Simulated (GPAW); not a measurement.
# Si K-edge XANES of Si on a C site in HfC, part 3 of 3

Aim: near-edge spectra at the defect, next to it and farther off in Si on a C site in HfC.

GPAW 26.7.0; X-ray absorption from dipole matrix elements to empty bands, plane-wave PAW PBE.

So far. Step 7 (Spectrum with XCH, C atom 10): Main maxima below 24 eV (height): 4.9 eV (1.68) and 10.2 eV (2.17). A K edge sees empty p states; the first features are C p mixed into the empty d states of the Hf neighbours, and the broad ones above probably into the cations' higher empty bands. Step 7 (Spectrum with XCH, C atom 10): The total-energy difference is 288.19 eV.

The database entry behind the starting cell differs from later determinations by our own check (about 0.2 % long), so it need not match the best structure at ambient conditions.

## 8. Spectrum with XCH, C atom 16

The holes are 6.6 Å apart. The excited electron is kept in the cell, where it fills the lowest empty states and screens the hole. After the field has converged, empty bands are computed with the density fixed and the dipole matrix elements are summed.

The absorber has 6 Hf at 2.23 Å (octahedral; 4.7 Å from the defect atom).

File xas.py:

```python
import numpy as np
from ase import Atoms
from ase.parallel import parprint, paropen
from gpaw import GPAW, PW, FermiDirac, Mixer, MixerDif, setup_paths
from gpaw.test import gen
setup_paths.insert(0, '.')
gen('C', name='fch1s', xcname='PBE', corehole=(1, 0, 1), write_xml=True)
from gpaw.mpi import world
world.barrier()

atoms = Atoms('Hf8SiC7',
    cell=[[0, 4.65, 4.65],
     [4.65, 0, 4.65],
     [4.65, 4.65, 0]],
    scaled_positions=[[0.25, 0.25, 0.25],
     [0.2603638, 0.2603638, 0.7396362],
     [0.2603638, 0.7396362, 0.2603638],
     [0.7396362, 0.2603638, 0.2603638],
     [0.2603638, 0.7396362, 0.7396362],
     [0.7396362, 0.2603638, 0.7396362],
     [0.7396362, 0.7396362, 0.2603638],
     [0.75, 0.75, 0.75],
     [0, 0, 0],
     [0, 0, 0.5],
     [0, 0.5, 0],
     [0.5, 0, 0],
     [0, 0.5, 0.5],
     [0.5, 0, 0.5],
     [0.5, 0.5, 0],
     [0.5, 0.5, 0.5]],
    pbc=True)
atoms.calc = calc = GPAW(legacy_gpaw=True, mode=PW(400, force_complex_dtype=True), xc='PBE', setups={15: 'fch1s'},
    kpts={'size': (4, 4, 4), 'gamma': True}, occupations=FermiDirac(0.1),
    charge=-1, mixer=Mixer(0.1, 5, 50), maxiter=150,
    convergence={'density': 0.0001, 'eigenstates': 1e-6}, txt='scf.txt')
energy = atoms.get_potential_energy() + calc.get_reference_energy()
ef = calc.get_fermi_level()
out = dict(energy=energy, fermi=ef, forces=atoms.get_forces().tolist())
parprint(f'all-electron energy {energy:.4f} eV, Fermi level {ef:.4f} eV')
ev = np.array([[calc.get_eigenvalues(k, s) for k in range(len(calc.get_ibz_k_points()))] for s in range(calc.get_number_of_spins())])
out['homo'], out['lumo'], out['counts'] = ev[ev < ef].max(), ev[ev > ef].min(), sorted(set((ev < ef).sum((0, 2)).tolist()))
out['filled'] = (ev[:, 0] < ef).sum(1).tolist()

from ase.units import Ha
from gpaw.xas import dipole_matrix_elements
nb = int(calc.get_number_of_electrons() / 2) + 136
top, nb = nb, nb + 8 + nb // 12
nscf = calc.fixed_density(kpts={'size': (5, 5, 5), 'gamma': True}, nbands=nb,
    convergence={'bands': top, 'eigenstates': 5e-3}, maxiter=60, txt='nscf.txt')
cell = atoms.cell.array
ops = [cell.T @ U.T @ np.linalg.inv(cell.T) for U in nscf.wfs.kd.symmetry.op_scc]
E = np.arange(-6, 28, 0.1)
fwhm = np.interp(E, [4, 25], [0.9, 3.5])
Y, X, zero, highest = 0, 0, 1e9, 1e9
for spin in range(nscf.get_number_of_spins()):
    wfs = nscf.wfs
    mine = wfs.bd.get_slice()  # this rank's bands
    A = dipole_matrix_elements(wfs.setups[15])
    eps = np.zeros((wfs.kd.nibzkpts, nb))
    d = np.zeros((3, A.shape[1], wfs.kd.nibzkpts, nb), complex)
    for kpt in wfs.kpt_u:
        if kpt.s == spin and 15 in kpt.P_ani:
            eps[kpt.k, mine] = kpt.eps_n * Ha
            d[:, :, kpt.k, mine] = (kpt.weight * wfs.nspins / 2) ** 0.5 * np.inner(A, kpt.P_ani[15])
    world.sum(eps)
    world.sum(d)
    T = np.einsum('amkn,bmkn->abkn', d, d.conj()).real
    T = sum(np.einsum('ai,ijkn,bj->abkn', R, T, R) for R in ops) / len(ops)
    empty = eps > ef
    zero, highest = min(zero, eps[empty].min()), min(highest, eps[:, top - 1].min())
    lines = [(eps, T, empty)] if spin == 0 else lines + [(eps, T, empty)]
for eps, T, empty in lines:
    f = np.einsum('aakn->akn', T).reshape(3, -1)
    x = eps.ravel() - zero
    w = np.interp(x, E, fwhm) / 2.35482
    g = np.exp(-0.5 * ((E[:, None] - x) / w) ** 2) / (w * (2 * np.pi) ** 0.5)
    Y = Y + (f * empty.ravel()) @ g.T
    X = X + (f * ~empty.ravel()) @ g.T
out.update(E=E.round(2).tolist(), xas=Y.tolist(), xes=X.tolist(), zero=zero, valid=highest - zero, nk=len(eps), nb=nb)
for i in range(0, len(E), 10):
    parprint(f'{E[i]:7.2f}', *(f'{v:10.3e}' for v in Y[:, i]))
import json
with paropen('out.json', 'w') as f:
    json.dump(out, f)
```

Command:

```
> OMP_NUM_THREADS=1 mpirun -n 4 gpaw python xas.py
```

Numbers of over 12 decimals in the logs are rounded to 6 here.

What it wrote:

```text
Input parameters:
  charge: -1
  convergence: {density: 0.0001,
                eigenstates: 1e-06}
  kpts: {gamma: True,
         size: (4, 4, 4)}
  maxiter: 150
  mixer: {backend: pulay,
          beta: 0.1,
          method: separate,
          nmaxold: 5,
          weight: 50}
  mode: {ecut: 400.0,
         force_complex_dtype: True,
         name: pw}
  occupations: {fixmagmom: False,
[...]
*p    :     0.215906
*d    :     0.000000
--------------------------------

Diagonalizing with gridspacing h=0.050

state   all-electron     PAW
-------------------------------
2s:      -1.099219    -1.100079
2p:      -0.784094    -0.785584
*d:                   -0.070724
*f:                   -0.014625
-------------------------------
all-electron energy -3294020.7143 eV, Fermi level 11.7025 eV
[...]
26.00  1.387e-04  1.387e-04  1.387e-04
  27.00  1.751e-04  1.751e-04  1.751e-04
[key lines of the parts left out:]
Converged after 15 iterations.
Dipole moment: (-0.000000, -0.000000, -0.000000) |e|*Ang
Free energy:   -156.480932
Fermi level: 11.70250
```

It took 77 s on 4 MPI ranks of Arm Neoverse V1, shared host; peak memory 0.35 GiB.

The C K spectrum, C atom 16, excited-electron core hole (neutral cell) (energy from the lowest empty level; intensity scaled to a mean of 1 over the first 20 eV):

```csv
E (eV),intensity
-2.0,0.00
-0.5,0.03
1.0,0.64
2.5,0.98
4.0,2.02
5.5,2.10
7.0,0.28
8.5,0.40
10.0,1.34
11.5,1.35
13.0,1.15
14.5,1.30
16.0,0.88
17.5,0.44
19.0,0.33
20.5,0.29
22.0,0.28
23.5,0.35
25.0,0.47
26.5,0.66
```

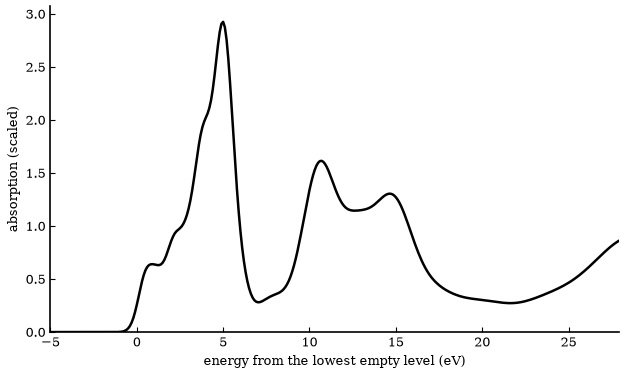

The C K edge, C atom 16, excited-electron core hole (neutral cell): main maxima at 5.0, 10.7 and 14.6 eV.

Main maxima below 24 eV (height): 5.0 eV (2.93), 10.7 eV (1.61) and 14.6 eV (1.30). 

The total-energy difference is 288.52 eV. With the free-atom term of -6.71 eV for this edge, the photon energy is 281.81 eV.

## 9. Site by site

```csv
atom,surroundings,onset shift (eV),energy of the highest intensity below 16 eV
10,6 Hf at 2.33 Å (octahedral; 3.3 Å from the defect atom),+0.00,10.2
16,6 Hf at 2.23 Å (octahedral; 4.7 Å from the defect atom),+0.34,5.0
```

On one energy scale, from the first site's zero:

```csv
E (eV),atom 10,atom 16
-2.0,0.00,0.00
-1.0,0.00,0.00
0.0,0.32,0.08
1.0,0.73,0.62
2.0,0.97,0.71
3.0,1.15,1.01
4.0,1.41,1.83
5.0,1.67,2.65
6.0,0.95,1.68
7.0,0.94,0.34
8.0,1.32,0.33
9.0,1.56,0.44
10.0,2.15,1.06
11.0,1.84,1.61
12.0,1.28,1.28
13.0,0.92,1.15
14.0,0.65,1.19
15.0,0.57,1.30
16.0,0.52,1.04
17.0,0.39,0.62
18.0,0.28,0.42
19.0,0.26,0.34
20.0,0.32,0.31
21.0,0.38,0.29
22.0,0.45,0.27
23.0,0.56,0.30
24.0,0.67,0.36
25.0,0.73,0.43
26.0,0.78,0.54
27.0,0.88,0.69
```

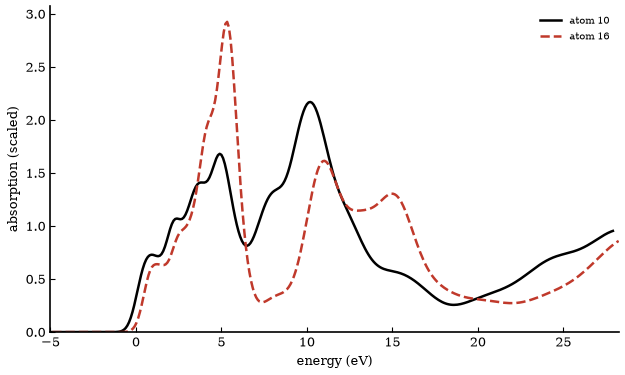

The sites' spectra.

## 10. Outcome

* absorber and edge: Si K, atom 9 of the ground-state input (counted from 1)
* surroundings: 6 Hf at 2.42 Å (octahedral; the defect atom itself)
* highest intensity below 16 eV: 14.2 eV above the zero, height 2.61
* photon energy of the zero, with the added terms: 1833.8 eV (raw 1848.8 eV; uncertain by a few eV)

In words: The Si K edge of atom 9, with 6 Hf at 2.42 Å (octahedral; the defect atom itself), has its highest intensity of the first 16 eV at 14.2 eV above the zero, near 1848 eV in photon energy (uncertain by a few eV), 2.6 times the mean level of the first 20 eV (Gaussian full width 0.9 eV up to 4 eV, rising linearly to 3.5 eV at 25 eV). The C K spectra of the 2 sites differ in shape by up to 45 % r.m.s. after the best shift, and their zeros spread over 0.34 eV. In so small a cell the defects form an ordered array, and no site is far from one. The mesh is coarse (0.23 Å⁻¹ between points), so small maxima may be mesh ripples.

[Banner, clock and machine lines of the logs are left out without a mark of their own.]

[Logs are printed without paths, hosts, clocks, repeated set-up lines and the standing remarks that a program may print on its own settings, such as how far it seeks lower states.]

[Hosts, paths, dates, database ids (printed as entryN), source tags and the programs' standing remarks are cut or masked in the printed files.]

[Lists of maxima count a maximum above −3 eV only where it reaches 4 % of the highest in the window and stands out from its surroundings by 2 % of it (1.5 % where it reaches 55 %); shoulders and weaker maxima are passed over, and of the rest the first, up to two pre-edge ones and the few strongest are named.]
